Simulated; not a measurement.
# Atoms in MgO₂

MgO₂ (space group Pa3̄, No. 205); a = 4.834 Å. The picture shows the structure after relaxing cell and atoms with HSE06.

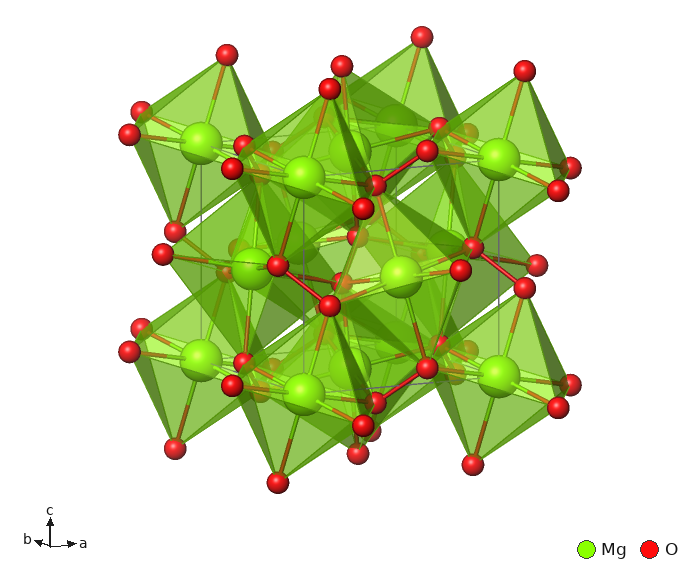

The Mg atoms sit inside the shaded polyhedra. Thin lines mark the conventional cell. Atoms beyond the cell are drawn where they complete the neighbours of those inside.

Around each Mg lie six O, at the corners of an octahedron, 2.08 Å away. The MgO₆ octahedra share corners with one another. Each O is bound to three Mg and one O. Taken together, the bonds run through the whole crystal in three dimensions.

With 4 formula units in a cell of 112.9 Å³ the density is 3.31 g/cm³.

Cost of the run (cell relaxation, HSE06, MgO2, 12 atoms, k-mesh 4×4×4, cutoff 420 eV): 2.6 min of wall time on 4 threads of Arm Neoverse V1, shared host.
